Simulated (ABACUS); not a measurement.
Nb: band-structure run

The run: band-structure run of Nb (Im-3m, 1 atom in the cell). Method and program: Kohn-Sham DFT of a periodic cell, revPBE, PseudoDojo NC SR 0.5 PBE standard, no spin polarisation (ABACUS 3.10.1).

The structure derives from an entry of the Crystallography Open Database. It belongs to a series of runs on one base structure; here: bands on the converged density.

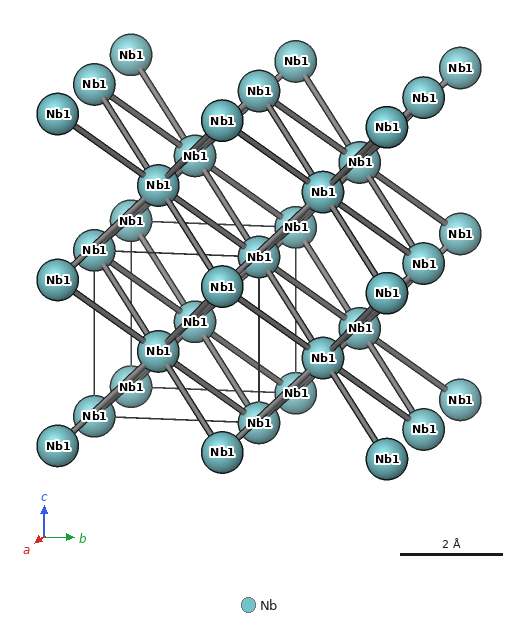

The structure (ball-and-stick view of the cell 2 times as large as that of the calculation, set on its symmetry axes, repeated 2 × 2 × 2, seen slightly off an axis; atoms are numbered from 1 in the order of the input). Near neighbours in the crystal (not all of them lie inside the picture): Nb has 8 Nb at 2.88 Å.

Input file:
```
INPUT_PARAMETERS
suffix              Nb
calculation         nscf
basis_type          pw
pseudo_dir          ./
symmetry            -1
dft_functional      revpbe
ecutwfc             82.0
pseudo_rcut         10
nspin               1
nbands              17
ks_solver           dav
smearing_method     fd
smearing_sigma      0.00367493
scf_thr             1e-08
scf_nmax            100
mixing_type         broyden
mixing_beta         0.7
init_chg            file
pw_diag_thr         1e-07
out_band            1
kpar                4
```

File STRU:
```
ATOMIC_SPECIES
Nb 92.9064 Nb.upf

LATTICE_CONSTANT
1.8897261246

LATTICE_VECTORS
-1.6639500000 1.6639500000 1.6639500000
1.6639500000 -1.6639500000 1.6639500000
1.6639500000 1.6639500000 -1.6639500000

ATOMIC_POSITIONS
Direct

Nb
0.0
1
0.0000000000 0.0000000000 0.0000000000 1 1 1
```

File KPT:
```
K_POINTS
8
Line
0.00000000 0.00000000 0.00000000 10 // G
0.50000000 -0.50000000 0.50000000 10 // H
0.00000000 0.00000000 0.50000000 10 // N
0.00000000 0.00000000 0.00000000 10 // G
0.25000000 0.25000000 0.25000000 10 // P
0.50000000 -0.50000000 0.50000000 1 // H
0.25000000 0.25000000 0.25000000 10 // P
0.00000000 0.00000000 0.50000000 1 // N
```

Command:
```bash
OMP_NUM_THREADS=1 mpirun -np 4 abacus > log
```

Output:
```
ABACUS v3.10.1

               Atomic-orbital Based Ab-initio Computation at UStc

 ------------------------------------------------------------------------------------

 READING GENERAL INFORMATION
                           global_out_dir = OUT.Nb/
                           global_in_card = INPUT
                               pseudo_dir = ./
                              orbital_dir =
                                    DSIZE = 4
                                    GSIZE = 1

 READING UNITCELL INFORMATION
                                    ntype = 1
                  lattice constant (Bohr) = 1.88973
              lattice constant (Angstrom) = 1

 READING ATOM TYPE 1
                               atom label = Nb
                      L=0, number of zeta = 1
                      L=1, number of zeta = 1
                      L=2, number of zeta = 1
             number of atom for this type = 1

                        TOTAL ATOM NUMBER = 1
DIRECT COORDINATES
    atom                   x                   y                   z     mag                  vx                  vy                  vz
taud_Nb1            0.0000000000        0.0000000000        0.0000000000  0.0000        0.0000000000        0.0000000000        0.0000000000

                          Volume (Bohr^3) = 124.359
                             Volume (A^3) = 18.4281

 Lattice vectors: (Cartesian coordinate: in unit of a_0)
             -1.66395            +1.66395            +1.66395
             +1.66395            -1.66395            +1.66395
             +1.66395            +1.66395            -1.66395
 Reciprocal vectors: (Cartesian coordinate: in unit of 2 pi/a_0)
                   +0            +0.30049            +0.30049
             +0.30049                  +0            +0.30049
             +0.30049            +0.30049                  +0
 The esolver type has been set to : ksdft_pw

                PAO radial cut off (Bohr) = 10

 Read in pseudopotential file is Nb.upf
                     pseudopotential type = NC
          exchange-correlation functional = PBE
                 nonlocal core correction = 1
                        valence electrons = 13
                                     lmax = 2
                           number of zeta = 4
                     number of projectors = 6
                           L of projector = 0
                           L of projector = 0
                           L of projector = 1
                           L of projector = 1
                           L of projector = 2
                           L of projector = 2
 XC functional updated to : revpbe
          exchange-correlation functional = REVPBE
     initial pseudo atomic orbital number = 10

 SETUP THE ELECTRONS NUMBER
            electron number of element Nb = 13
      total electron number of element Nb = 13
            AUTOSET number of electrons:  = 13
                           occupied bands = 7
                                   NBANDS = 17
                                   NLOCAL = 9

%%%%%%%%%%%%%%%%%%%%%%%%%%%%%%%%%%%%%%%%%%%%%%%%%%%%%%%%%%%%%%%%%%%%%%%%%%%%%%%%%%%%%%%%%%%%%%%%%%%%%%%%%%
 Warning: the number of valence electrons in pseudopotential > 5 for Nb: [Kr] 4d4 5s1
 Pseudopotentials with additional electrons can yield (more) accurate outcomes, but may be less efficient.
 If you're confident that your chosen pseudopotential is appropriate, you can safely ignore this warning.
%%%%%%%%%%%%%%%%%%%%%%%%%%%%%%%%%%%%%%%%%%%%%%%%%%%%%%%%%%%%%%%%%%%%%%%%%%%%%%%%%%%%%%%%%%%%%%%%%%%%%%%%%%

 SETUP THE PLANE WAVE BASIS
 energy cutoff for charge/potential (unit:Ry) = 328
            fft grid for charge/potential = [ 32, 32, 32 ]
                        fft grid division = [ 1, 1, 1 ]
        big fft grid for charge/potential = [ 32, 32, 32 ]
                                     nbxx = 32768
                                     nrxx = 32768

 SETUP PLANE WAVES FOR CHARGE/POTENTIAL
                    number of plane waves = 12527
                         number of sticks = 731

 PARALLEL PW FOR CHARGE/POTENTIAL
     PROC   COLUMNS(POT)             PW
        1            731          12527
 --------------- sum -------------------
        1            731          12527
                            number of |g| = 153
                                  max |g| = 29.6165
                                  min |g| = 0

----------- Double Check Mixing Parameters Begin ------------
mixing_type: broyden
mixing_beta: 0.7
mixing_gg0: 1
mixing_gg0_min: 0.1
mixing_ndim: 8
----------- Double Check Mixing Parameters End ------------

 SETUP K-POINTS
                                    nspin = 1
                                   nkstot = 62
K-POINTS DIRECT COORDINATES
 KPOINTS    DIRECT_X    DIRECT_Y    DIRECT_Z  WEIGHT
       1  0.00000000  0.00000000  0.00000000  1.0000
       2  0.05000000 -0.05000000  0.05000000  1.0000
       3  0.10000000 -0.10000000  0.10000000  1.0000
       4  0.15000000 -0.15000000  0.15000000  1.0000
       5  0.20000000 -0.20000000  0.20000000  1.0000
       6  0.25000000 -0.25000000  0.25000000  1.0000
       7  0.30000000 -0.30000000  0.30000000  1.0000
       8  0.35000000 -0.35000000  0.35000000  1.0000
       9  0.40000000 -0.40000000  0.40000000  1.0000
      10  0.45000000 -0.45000000  0.45000000  1.0000
      11  0.50000000 -0.50000000  0.50000000  1.0000
      12  0.45000000 -0.45000000  0.50000000  1.0000
      13  0.40000000 -0.40000000  0.50000000  1.0000
      14  0.35000000 -0.35000000  0.50000000  1.0000
      15  0.30000000 -0.30000000  0.50000000  1.0000
      16  0.25000000 -0.25000000  0.50000000  1.0000
      17  0.20000000 -0.20000000  0.50000000  1.0000
      18  0.15000000 -0.15000000  0.50000000  1.0000
      19  0.10000000 -0.10000000  0.50000000  1.0000
      20  0.05000000 -0.05000000  0.50000000  1.0000
      21  0.00000000  0.00000000  0.50000000  1.0000
      22  0.00000000  0.00000000  0.45000000  1.0000
      23  0.00000000  0.00000000  0.40000000  1.0000
      24  0.00000000  0.00000000  0.35000000  1.0000
      25  0.00000000  0.00000000  0.30000000  1.0000
      26  0.00000000  0.00000000  0.25000000  1.0000
      27  0.00000000  0.00000000  0.20000000  1.0000
      28  0.00000000  0.00000000  0.15000000  1.0000
      29  0.00000000  0.00000000  0.10000000  1.0000
      30  0.00000000  0.00000000  0.05000000  1.0000
[... 32 further k points ...]

           k-point number in this process = 16
       minimum distributed K point number = 15

[... K-POINTS CARTESIAN COORDINATES: 16 rows ...]

[... K-POINTS DIRECT COORDINATES: 16 rows ...]

 SETUP PLANE WAVES FOR WAVE FUNCTIONS
     energy cutoff for wavefunc (unit:Ry) = 82
              fft grid for wave functions = [ 32, 32, 32 ]
                    number of plane waves = 2123
                         number of sticks = 221

 PARALLEL PW FOR WAVE FUNCTIONS
     PROC   COLUMNS(POT)             PW
        1            221           2123
 --------------- sum -------------------
        1            221           2123

 SETUP NONLOCAL PSEUDOPOTENTIALS IN PLANE WAVE BASIS
 Nb non-local projectors:
 projector 1 L=0
 projector 2 L=0
 projector 3 L=1
 projector 4 L=1
 projector 5 L=2
 projector 6 L=2
      TOTAL NUMBER OF NONLOCAL PROJECTORS = 18

 Init Non-Local PseudoPotential table :
 Init Non-Local-Pseudopotential done.

                                     npwx = 1572

 Make real space PAO into reciprocal space.
       max mesh points in Pseudopotential = 1001
     dq(describe PAO in reciprocal space) = 0.01
                                    max q = 1091

 number of pseudo atomic orbitals for Nb is 4
WARNING: norm of atomic wavefunction # 3 of atomic type Nb is 0.999884, renormalized
WARNING: norm of atomic wavefunction # 4 of atomic type Nb is 0.999302, renormalized

 -------------------------------------------
 NONSELF-CONSISTENT
 -------------------------------------------
                                 init_chg = file
 try to read charge from file
 Read in the charge density: OUT.Nb//Nb-CHARGE-DENSITY.restart

 PW ALGORITHM --------------- ION=   1  ELEC=   1--------------------------------
 k(1/62) Iter steps (avg)=14 threshold=1e-07
 k(2/62) Iter steps (avg)=14 threshold=1e-07
 k(3/62) Iter steps (avg)=15 threshold=1e-07
 k(4/62) Iter steps (avg)=15 threshold=1e-07
 k(5/62) Iter steps (avg)=15 threshold=1e-07
 k(6/62) Iter steps (avg)=16 threshold=1e-07
 k(7/62) Iter steps (avg)=19 threshold=1e-07
 k(8/62) Iter steps (avg)=15 threshold=1e-07
 k(9/62) Iter steps (avg)=16 threshold=1e-07
 k(10/62) Iter steps (avg)=23 threshold=1e-07
 k(11/62) Iter steps (avg)=15 threshold=1e-07
 k(12/62) Iter steps (avg)=27 threshold=1e-07
 k(13/62) Iter steps (avg)=24 threshold=1e-07
 k(14/62) Iter steps (avg)=21 threshold=1e-07
 k(15/62) Iter steps (avg)=18 threshold=1e-07
 k(16/62) Iter steps (avg)=16 threshold=1e-07
[... levels at 16 k points of this process ...]

 Density error is 0.00000000000
                          Error Threshold = 1.00000000000e-07
----------------------------------------------------------
     Energy           Rydberg                 eV
----------------------------------------------------------
 E_KohnSham     -124.6597203309      -1696.0825075870
 E_KS(sigma->0) -124.6590029197      -1696.0727467061
 E_Harris       -124.6597203309      -1696.0825075870
 E_band         -5.2429386345        -71.3338396929
 E_one_elec     -15.9185485465       -216.5829641217
 E_Hartree      15.2066220255        206.8967068794
 E_xc           -26.1489192429       -355.7742982451
 E_Ewald        -97.7974397446       -1330.6024303378
 E_entropy(-TS) -0.0014348225        -0.0195217617
 E_descf        0.0000000000         0.0000000000
 E_exx          0.0000000000         0.0000000000
 E_Fermi        1.3203322224         17.9640414777
----------------------------------------------------------

 charge density convergence is achieved
 final etot is -1696.0825076 eV
 EFERMI = 17.964041478 eV

 STATE ENERGY(eV) AND OCCUPATIONS    NSPIN == 1
 1/16 kpoint (Cartesian) = 0.0000 0.0000 0.0000 (1553 pws)
       1       -36.8517      0.0322581
       2       -12.2051      0.0322581
       3       -12.2051      0.0322581
       4       -12.2051      0.0322581
       5        11.6956      0.0322581
       6        17.9512      0.0181910
       7        17.9512      0.0181910
       8        17.9512      0.0181910
       9        20.7826    1.06488e-26
      10        20.7826    1.06488e-26
      11        31.7948        0.00000
      12        31.7948        0.00000
      13        31.7948        0.00000
      14        42.2275        0.00000
      15        42.2275        0.00000
      16        45.1613        0.00000
      17        45.1613        0.00000

 2/16 kpoint (Cartesian) = 0.0000 0.030049 0.0000 (1533 pws)
       1       -36.8410      0.0322581
       2       -12.2510      0.0322581
       3       -12.2254      0.0322581
       4       -12.2254      0.0322581
       5        11.8962      0.0322581
       6        17.9296      0.0214794
       7        17.9296      0.0214794
       8        18.0418     0.00562155
       9        20.4836    4.20828e-24
      10        20.8844    1.38824e-27
      11        32.0682        0.00000
      12        32.1403        0.00000
      13        32.1403        0.00000
      14        40.1314        0.00000
      15        42.5690        0.00000
      16        44.9346        0.00000
      17        44.9346        0.00000

 3/16 kpoint (Cartesian) = 0.0000 0.060098 0.0000 (1537 pws)
       1       -36.8103      0.0322581
       2       -12.3762      0.0322581
       3       -12.2845      0.0322581
       4       -12.2845      0.0322581
       5        12.4669      0.0322581
       6        17.8987      0.0253826
       7        17.8987      0.0253826
       8        18.3107    3.14424e-05
       9        19.7051    2.43244e-17
      10        21.1670    4.87970e-30
      11        32.7604        0.00000
      12        33.1180        0.00000
      13        33.1180        0.00000
      14        37.1446        0.00000
      15        43.5951        0.00000
      16        44.0695        0.00000
      17        44.0695        0.00000

 4/16 kpoint (Cartesian) = 0.0000 0.090147 0.0000 (1549 pws)
       1       -36.7636      0.0322581
       2       -12.5483      0.0322581
       3       -12.3774      0.0322581
       4       -12.3774      0.0322581
       5        13.3132      0.0322581
       6        17.9374      0.0203326
       7        17.9374      0.0203326
       8        18.6784    2.01420e-08
       9        18.7480    5.00419e-09
      10        21.5528    2.17393e-33
      11        33.6333        0.00000
      12        34.5355        0.00000
      13        34.5355        0.00000
      14        34.5397        0.00000
      15        42.5066        0.00000
      16        42.5066        0.00000
      17        45.2901        0.00000

 5/16 kpoint (Cartesian) = 0.0000 0.12020 0.0000 (1545 pws)
       1       -36.7068      0.0322581
       2       -12.7280      0.0322581
       3       -12.4959      0.0322581
       4       -12.4959      0.0322581
       5        14.2682      0.0322581
       6        17.5930      0.0322388
       7        18.1266     0.00120251
       8        18.1266     0.00120251
       9        19.3359    3.91561e-14
      10        21.9108    1.68959e-36
      11        32.7472        0.00000
      12        34.5214        0.00000
      13        35.8256        0.00000
      14        35.8256        0.00000
      15        41.0357        0.00000
      16        41.0357        0.00000
      17        46.5528        0.00000

 6/16 kpoint (Cartesian) = 0.0000 0.15024 0.0000 (1541 pws)
       1       -36.6463      0.0322581
       2       -12.8816      0.0322581
       3       -12.6288      0.0322581
       4       -12.6288      0.0322581
       5        15.0657      0.0322581
       6        16.5677      0.0322581
       7        18.5255    4.28651e-07
       8        18.5255    4.28651e-07
       9        20.0453    2.69643e-20
      10        22.1814    7.52939e-39
      11        32.0896        0.00000
      12        35.3549        0.00000
      13        35.4562        0.00000
      14        35.4562        0.00000
      15        41.4225        0.00000
      16        41.4225        0.00000
      17        44.9338        0.00000

[... levels at 10 further k points ...]

 --------------------------------------------
 !FINAL_ETOT_IS -1696.082507586961 eV
 --------------------------------------------

 Output bands in file: OUT.Nb/BANDS_1.dat
```

Standard output:
```
ABACUS v3.10.1

               Atomic-orbital Based Ab-initio Computation at UStc

 dft_functional readin is: revpbe
 dft_functional in pseudopot file is: PBE
 Please make sure this is what you need

%%%%%%%%%%%%%%%%%%%%%%%%%%%%%%%%%%%%%%%%%%%%%%%%%%%%%%%%%%%%%%%%%%%%%%%%%%%%%%%%%%%%%%%%%%%%%%%%%%%%%%%%%
 Warning: the number of valence electrons in pseudopotential > 5 for Nb: [Kr] 4d4 5s1
 Pseudopotentials with additional electrons can yield (more) accurate outcomes, but may be less efficient.
 If you're confident that your chosen pseudopotential is appropriate, you can safely ignore this warning.
%%%%%%%%%%%%%%%%%%%%%%%%%%%%%%%%%%%%%%%%%%%%%%%%%%%%%%%%%%%%%%%%%%%%%%%%%%%%%%%%%%%%%%%%%%%%%%%%%%%%%%%%%

 UNIFORM GRID DIM        : 32 * 32 * 32
 UNIFORM GRID DIM(BIG)   : 32 * 32 * 32
 ---------------------------------------------------------
 ---------------------------------------------------------
 SPIN    KPOINTS         PROCESSORS  THREADS
 1       62              4           4
 ---------------------------------------------------------
 Use plane wave basis
 ---------------------------------------------------------
 ELEMENT NATOM       XC
 Nb      1
 ---------------------------------------------------------
 Initial plane wave basis and FFT box
 ---------------------------------------------------------
 -------------------------------------------
 NONSELF-CONSISTENT :
 -------------------------------------------
 START CHARGE      : file
 ITER       ETOT/eV          EDIFF/eV         DRHO     TIME/s
 DA1     -1.69608251e+03   0.00000000e+00   0.0000e+00   0.86
```

Key numbers:

| quantity | value |
| --- | --- |
| outcome | converged |
| space group (tolerance 0.01 Å) | Im-3m (229) |
| electrons treated | 13 |
| Fermi energy of the self-consistent step | 17.574 eV |
| hardware | 4 threads of Intel Xeon (Granite Rapids), 192 GiB of memory available, shared host |
| wall time | 1.2 s (CPU time 4.3 s) |
| peak memory | 0.36 GiB |
